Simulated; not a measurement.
# Charge state 0 of Zn_S in ZnS (F-43m), part 2 of 2

Aim: the structure, spin and electronic states of Zn_S in ZnS (F-43m) with charge 0. The model is a cell of 54 host atoms with 1 S taken out and 1 Zn put in.

Plane-wave PAW DFT, r2SCAN and PBEsol; relaxation and single points of a defect supercell.

So far: The starting structure; Relaxing the atoms, r2SCAN.

## (2) Relaxing the atoms, r2SCAN (continued)

Level of this step: plane-wave PAW DFT, r2SCAN; relaxation of all atoms of a defect supercell; PAW set soft_1.

Step by step:

| step | energy less that of the first step (eV) | largest force component (eV/Å) |
| --- | --- | --- |
| 1 | 0.0000 | 0.9939 |
| 2 | -0.8003 | 0.7073 |
| 3 | -1.2399 | 0.3989 |
| 4 | -1.3358 | 0.3101 |
| 5 | -1.4269 | 0.1499 |
| 6 | -1.4550 | 0.1368 |
| 7 | -1.4770 | 0.0797 |
| 8 | -1.4830 | 0.0525 |
| 9 | -1.4574 | 0.1531 |
| 10 | -1.4869 | 0.0248 |
| 11 | -1.4874 | 0.0168 |

Relaxation step 9 was tried and not accepted.

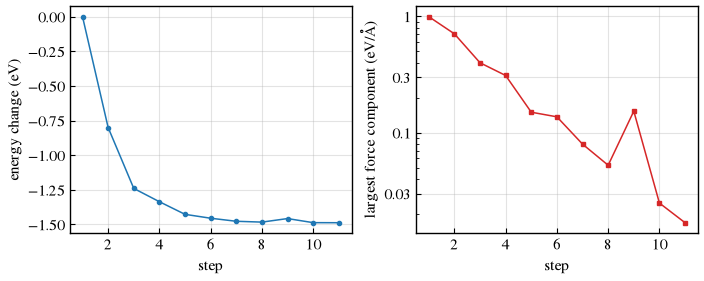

Energy and largest force along the relaxation.

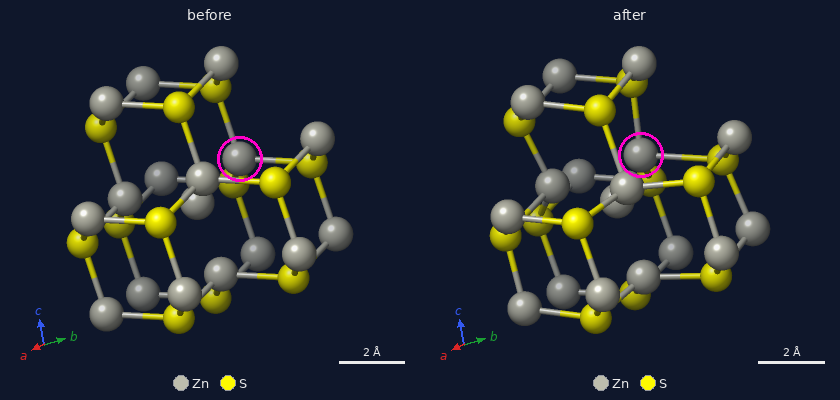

Before and after: the atoms that start within 5 Å of the centre. Zn17, which moves most, is ringed if it is among them.

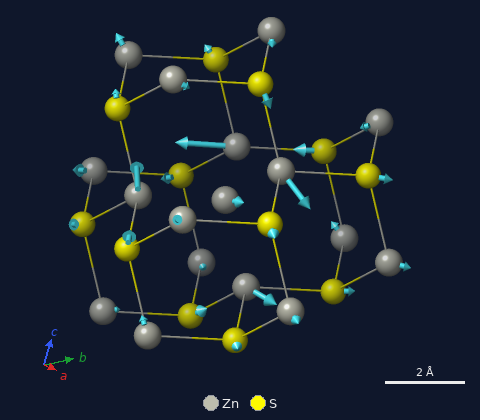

Displacements in the relaxation from the typed sites near the centre, exaggerated, the mean shift taken out; the longest in the cell stands for 0.60 Å.

The atoms that moved most (Å, from the sites as typed, ahead of the random displacement, the mean shift of all atoms taken out):

```csv
atom,dx,dy,dz,length
Zn17,-0.346,0.275,-0.407,0.601
Zn29,0.275,-0.347,-0.407,0.601
Zn35,-0.108,-0.108,0.418,0.445
Zn33,0.035,0.034,0.350,0.353
S22,0.147,-0.151,-0.154,0.261
S52,-0.150,0.148,-0.154,0.261
Zn11,-0.080,-0.080,-0.174,0.208
S8,0.108,0.109,0.118,0.194
```

The largest force component ends at 0.0168 eV/Å, within the tolerance of 0.02 eV/Å. The energy fell by 1.49 eV, counted from the randomly displaced start.

Neighbours of Zn10 at the end:

```csv
atom,distance (Å)
Zn35,2.336
Zn17,2.399
Zn29,2.400
Zn33,2.482
S12,3.608
S52,3.613
S22,3.614
S8,3.734
```

## (3) Single point on the relaxed structure

Defect states can disperse in a cell of this size, so the energy is taken again at a 2×2×2 shifted mesh, on the relaxed structure. This run also reports how far each state near the gap is spread.

The sampling is now a 2×2×2 shifted mesh.

q0.point/input.yaml

```yaml
crystal:
  checkpoint: "../q0.relax.run"
  host: checkpoint
basis:
  ecutwfc: 500
  xc_grid: 2
hamiltonian:
  xc: r2scan
  pseudopotentials: { kind: paw, paw: { folder: soft_1 } }
kpoints:
  mp_grid: { grid: [2, 2, 2], shift: [0.5, 0.5, 0.5] }
scf:
  occupations: { method: fermi_dirac, width: 0.01 }
  max_iter: 80
output:
  forces: true
  eigenvalues: true
  charged_corrections:
    epsilon: 6.09
    static_epsilon: 9.21
    defect_position: [0.25, 0.583333, 0.583333]
  eigenstates: { localisation: true }
  populations: true
  band_densities: [{ bands: [v1, v1] }, { bands: [c1, c1] }]
  write_density: true
  write_potential: true
  volumetric_format: npy
checkpoint:
  read: "../q0.relax.run"
  write: "../q0.point.run"
  compress: false
  write_wavefunctions: false
  write_every: 100000
```

On the command line:

```
dft run input.yaml --threads 4 --pin off --max-ram 15073MiB --backend cpu --events-out ev --progress --plain --runs-dir out
```

Numbers of over 12 decimals in the logs are rounded to 6 here.

The log of the run:

```text
[...]
crystal.checkpoint: the structure is that of <dir>, a `relax` run, at its step 11: its result, under r2scan at a charge of 0 e; 54 atoms read, 0 with a starting moment; crystal.structure_sha256 for this input is
[...]
Crystal: 54 atoms, lattice volume = 1057.178 Å³
Basis set: ecut = 500 eV, 26813 PW (Γ), exchange–correlation on 180×180×180 points (8 copies of the dense FFT grid, shifted against one another)
Bands: 300, of which v1, the nominal top of the filled ones, is band 246 counted from 1 (245 counted from 0)
Symmetry: 1 space group operations
[...]
k-points: 4 of 8 (time reversal used)
[...]
Stability of the state it starts from, as read at its close in the unpolarized treatment: not read negative (Ritz values of 1 − χ₀K, real part plus size of imaginary part, from 1.0 to 2.2, by its mixing steps under no symmetry)
[...]
SCF iter   9: F=-116717.756380 eV  HF=-116717.756380 eV  |F-HF|=1.31e-8  |Δ(HF+E_count)|=   2.31e-8  Δρ=1.66e-6  dr2=3.56e-8  dr2_τ=7.26e-10  ethr=2.03e-11  ⟨swp⟩=21.8  Hψ=12619  notcnv=0
SCF 1 converged in 9 iterations: F = -116717.756380 eV  dr2 = 3.56e-8
[...]
SCF converged after 9 iterations
Free energy (F): -116717.756380 eV
[...]
Internal energy: -116717.756380 eV  (E = F + TS)
E sigma→0 (E₀):  -116717.756380 eV
Fermi energy:    7.395339 eV
[...]
--- Forces (eV/Å), atoms counted from 1 ---
  atom   1  Zn     0.02959189     0.02694479     0.02676686
  atom   2  S     -0.02688177    -0.01585169    -0.04019404
  [... 5 atoms left out ...]
  atom   8  S     -0.05858441    -0.06201639    -0.07528662
  [... 1 atom left out ...]
  atom  10  Zn    -0.13237177    -0.13162107    -0.02906065
  [... 1 atom left out ...]
  atom  12  S     -0.07282549    -0.07407613     0.01290180
  [... 4 atoms left out ...]
  atom  17  Zn     0.08012299     0.08947463    -0.03649271
  [... 4 atoms left out ...]
  atom  22  S     -0.01382189     0.01898679    -0.00872611
  [... 6 atoms left out ...]
  atom  29  Zn     0.09171223     0.08270579    -0.03688203
  [... 3 atoms left out ...]
  atom  33  Zn     0.08584924     0.08258295     0.04988777
  [... 1 atom left out ...]
  atom  35  Zn     0.10248663     0.10342234     0.12355894
  [... 12 atoms left out ...]
  atom  48  S     -0.03996331    -0.02528858    -0.06014683
  [... 3 atoms left out ...]
  atom  52  S      0.01362509    -0.01946495    -0.01264171
  [... 2 atoms left out ...]
  max |Σ_I F_I| component: 3.53e-4 eV/Å
--- Band table (eV) ---
[...]
[... further k-points left out ...]
--- Löwdin populations: 54 sites ---
  site symbol       q [e]
     0     Zn     10.6755
     1      S      7.1327
  [... 5 atoms left out ...]
     7      S      7.1264
  [... 1 atom left out ...]
     9     Zn     11.5363
  [... 1 atom left out ...]
    11      S      7.1326
  [... 4 atoms left out ...]
    16     Zn     10.9695
  [... 4 atoms left out ...]
    21      S      7.1313
  [... 6 atoms left out ...]
    28     Zn     10.9696
  [... 3 atoms left out ...]
    32     Zn     10.8302
  [... 1 atom left out ...]
    34     Zn     10.9174
  [... 12 atoms left out ...]
    47      S      7.1397
  [... 3 atoms left out ...]
    51      S      7.1313
  [... 2 atoms left out ...]
  spilling = 0.011693 (of n_electrons = 492.000000)
--- Band densities, each state counted as filled ---
  window                                       electrons  max residual (eV)  cut levels
  bands: [v1, v1]                               2.000000             2.5e-9           0
  bands: [c1, c1]                               2.000000             2.4e-4           0
```

The job ended after 3.1 min (4 threads of Arm Neoverse V2, shared host; peak memory 7.2 GiB).

In the SCF lines HF is the Harris–Foulkes energy and dr2 the Hartree energy of the density residual, in eV; the loop may stop once dr2 is under the threshold and the program's other checks hold. Hψ counts applications of the Hamiltonian.

Under r2SCAN at a 2×2×2 shifted mesh the largest force component on this structure is 0.13 eV/Å, so it isn't at rest in these settings.

States next to the filling edge at the first k-point, on the run's own zero (eigenstates.tsv). The participation number counts the atoms that a state is spread over, of 54; bands count from 0.

| spin | band | energy (eV) | occupation | participation | largest share on | share |
| --- | --- | --- | --- | --- | --- | --- |
| both | 240 | 5.032 | 2.00 | 40.5 | S22 | 0.04 |
| both | 241 | 5.051 | 2.00 | 37.6 | S38 | 0.05 |
| both | 242 | 5.082 | 2.00 | 36.5 | S22 | 0.05 |
| both | 243 | 5.430 | 2.00 | 36.3 | S54 | 0.04 |
| both | 244 | 5.433 | 2.00 | 36.4 | S24 | 0.05 |
| both | 245 | 6.914 | 2.00 | 9.9 | Zn10 | 0.21 |
| both | 246 | 8.079 | 0.00 | 7.5 | Zn10 | 0.27 |
| both | 247 | 8.559 | 0.00 | 6.9 | Zn10 | 0.29 |
| both | 248 | 8.864 | 0.00 | 50.7 | Zn39 | 0.03 |
| both | 249 | 9.471 | 0.00 | 46.6 | Zn41 | 0.04 |
| both | 250 | 9.548 | 0.00 | 40.6 | Zn17 | 0.07 |

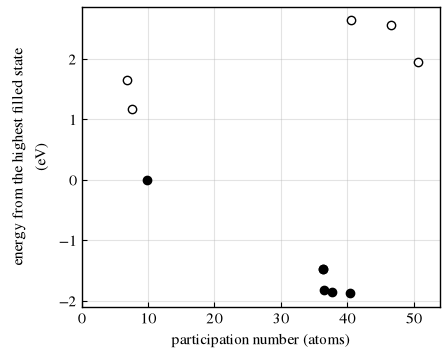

States next to the filling edge at the first k-point: energy against spread. Filled marks are occupied, open marks empty.

Under r2SCAN at the first k-point of a 2×2×2 shifted mesh, the highest filled state is spread over 10 of 54 atoms, and the lowest empty one, 1.16 eV above it, is spread over 8 of 54 atoms.

Löwdin populations of the atoms near the centre, and their excess over far atoms of the same element, which can also hold differences between inequivalent host sites (the log counts sites from 0):

```
atom  distance from the centre (Å)  electrons  excess
Zn10                          0.16     11.536   0.860
Zn17                          2.29     10.970   0.293
Zn29                          2.29     10.970   0.293
Zn35                          2.49     10.917   0.241
Zn33                          2.51     10.830   0.154
 S52                          3.60      7.131  -0.002
 S22                          3.61      7.131  -0.002
  S8                          3.66      7.126  -0.007
```

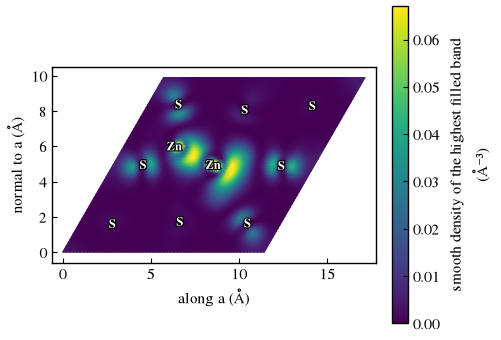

Smooth density of the highest filled band in the ac plane at fractional y = 0.583, through the centre, with atoms of S and Zn within 0.45 Å of it.

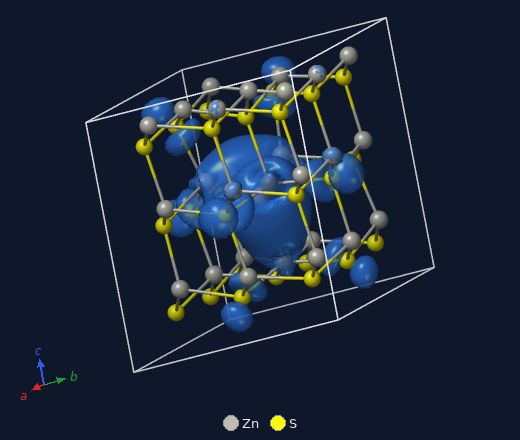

Surface of smooth density of the highest filled band = 0.0093 Å⁻³, which holds about 70 % of the integral of its size.

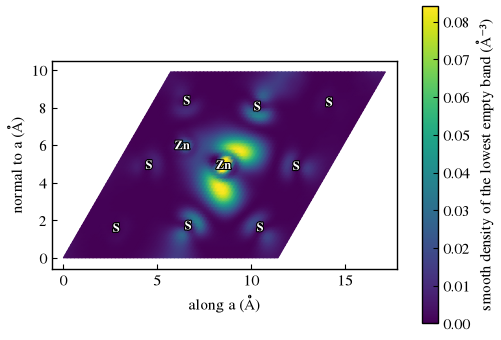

Smooth density of the lowest empty band in the ac plane at fractional y = 0.583, through the centre, with atoms of S and Zn within 0.45 Å of it.

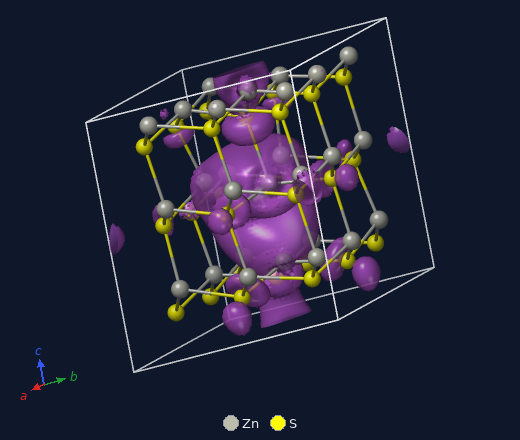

Surface of smooth density of the lowest empty band = 0.0066 Å⁻³, which holds about 70 % of the integral of its size.

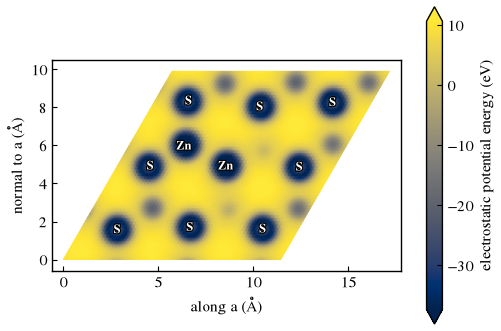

Electrostatic potential energy in the ac plane at fractional y = 0.583, through the centre, with atoms of S and Zn within 0.45 Å of it. With pseudopotentials it is smooth inside the atoms' cores, unlike the true potential.

## (4) Single point, PBEsol

PBEsol on the same structure is run to see how far the result rests on the functional, though not on the errors that semilocal functionals share.

q0.pbesol/input.yaml

```yaml
crystal:
  checkpoint: "../q0.relax.run"
  host: checkpoint
basis:
  ecutwfc: 420
  xc_grid: 2
hamiltonian:
  xc: pbesol
  pseudopotentials: { kind: paw, paw: { folder: soft_1 }, xc_functional: pbe }
kpoints:
  mp_grid: { grid: [2, 2, 2], shift: [0.5, 0.5, 0.5] }
scf:
  occupations: { method: fermi_dirac, width: 0.01 }
  max_iter: 80
output:
  forces: true
  eigenvalues: true
  charged_corrections:
    epsilon: 6.09
    static_epsilon: 9.21
    defect_position: [0.25, 0.583333, 0.583333]
checkpoint:
  write: "../q0.pbesol.run"
  compress: false
  write_wavefunctions: false
  write_every: 100000
```

The log of the run:

```text
[...]
Crystal: 54 atoms, lattice volume = 1057.178 Å³
Basis set: ecut = 420 eV, 20539 PW (Γ), exchange–correlation on 160×160×160 points (8 copies of the dense FFT grid, shifted against one another)
Bands: 300, of which v1, the nominal top of the filled ones, is band 246 counted from 1 (245 counted from 0)
Symmetry: 1 space group operations
[...]
k-points: 4 of 8 (time reversal used)
[...]
SCF iter   1: F=—  HF=-114915.297265 eV  |F-HF|=—  |Δ(HF+E_count)|=         —  Δρ=3.72e-2  dr2=1.33e1  ethr=3.10e-3  ⟨swp⟩=6.8  Hψ=5647  notcnv=0  defer=112
[...]
SCF iter   5: F=—  HF=-114911.889986 eV  |F-HF|=—  |Δ(HF+E_count)|=   1.09e-2  Δρ=5.64e-4  dr2=4.45e-3  ethr=1.80e-5  ⟨swp⟩=3.2  Hψ=1934  notcnv=0  defer=132
[...]
--- Forces (eV/Å), atoms counted from 1 ---
  atom   1  Zn     0.03100958     0.02498723     0.02874840
  atom   2  S     -0.02760209    -0.01228298    -0.04752661
  [... 5 atoms left out ...]
  atom   8  S     -0.06952761    -0.07255609    -0.07477140
  [... 1 atom left out ...]
  atom  10  Zn    -0.13380878    -0.13317633    -0.00865871
  [... 1 atom left out ...]
  atom  12  S     -0.06350062    -0.06470929     0.00825597
  [... 4 atoms left out ...]
  atom  17  Zn     0.10336484     0.06368340    -0.05881611
  [... 4 atoms left out ...]
  atom  22  S     -0.02335177     0.02806481    -0.00531128
  [... 6 atoms left out ...]
  atom  29  Zn     0.06591488     0.10589210    -0.05922947
  [... 3 atoms left out ...]
  atom  33  Zn     0.04293827     0.03974401     0.04281391
  [... 1 atom left out ...]
  atom  35  Zn     0.15165196     0.15256544     0.13691929
  [... 12 atoms left out ...]
  atom  48  S     -0.03871563    -0.01295515    -0.05939844
  [... 3 atoms left out ...]
  atom  52  S      0.02306572    -0.02866561    -0.00897445
  [... 2 atoms left out ...]
  max |Σ_I F_I| component: 7.62e-6 eV/Å
--- Band table (eV) ---
[...]
[... further k-points left out ...]
[key lines of the parts left out:]
SCF converged after 12 iterations
Free energy (F): -114911.893318 eV
Fermi energy:    7.306609 eV
```

It took 92 s on 4 threads; peak memory 5.2 GiB.

Under PBEsol at a 2×2×2 shifted mesh the largest force component on this structure is 0.15 eV/Å, so it isn't at rest in these settings. Filled and empty levels lie 0.74 eV apart.

## (5) Summary of results

```json
{
  "charge": "0",
  "total moment": "none, the run has no spin polarisation",
  "energy gained in the first finished relaxation of this state as set up": "1.49 eV, from the randomly displaced start",
  "largest displacement from the ideal sites (r2SCAN)": "0.60 Å",
  "neighbours of Zn10 (r2SCAN)": "Zn 2.34, Zn 2.40, Zn 2.40, Zn 2.48, S 3.61, S 3.61, S 3.61 Å",
  "move of Zn10 off its site": "0.16 Å",
  "highest filled state at the first k-point": "spread over 10 of 54 atoms",
  "lowest empty state at the first k-point": "1.16 eV above it, spread over 8 of 54 atoms"
}
```

At charge 0 the cell relaxes by 1.49 eV from its start (a figure that depends in part on that start) in its first finished relaxation; after the last one (r2SCAN) atoms stand up to 0.60 Å from the ideal sites; at the first k-point the highest filled state is spread over 10 of 54 atoms and the lowest empty one lies 1.16 eV above it. place-levels (r2SCAN) holds charge 0 at 0 μB, and puts (+1/0) at 1.61 eV and (0/−1) at 2.32 eV above the valence top, with a gap of 2.70 eV. The energy fell by 1.487 eV from the randomly displaced start; against the sites as typed, Zn17 ends farthest off, by 0.60 Å, once the mean shift is taken out. Under r2SCAN at a 2×2×2 shifted mesh the largest force component on this structure is 0.13 eV/Å, so it isn't at rest in these settings. What this leaves open: r2SCAN makes the gap too small and tends to spread out bound carriers; force components of up to 0.13 eV/Å remain in a run at the final settings.

[Logs are printed without paths, hosts, clocks, repeated set-up lines and the standing remarks that a program may print on its own settings, such as how far it seeks lower states.]

[Hosts, paths, dates, database ids (printed as entryN), source tags and the programs' standing remarks are cut or masked in the printed files.]

[A defect's name tells the site on which it was built; relaxed atoms can leave that site.]

[For some hosts the program warned that the k-mesh of the response run may be too coarse for force constants and the static dielectric constant; such warnings are not shown here.]
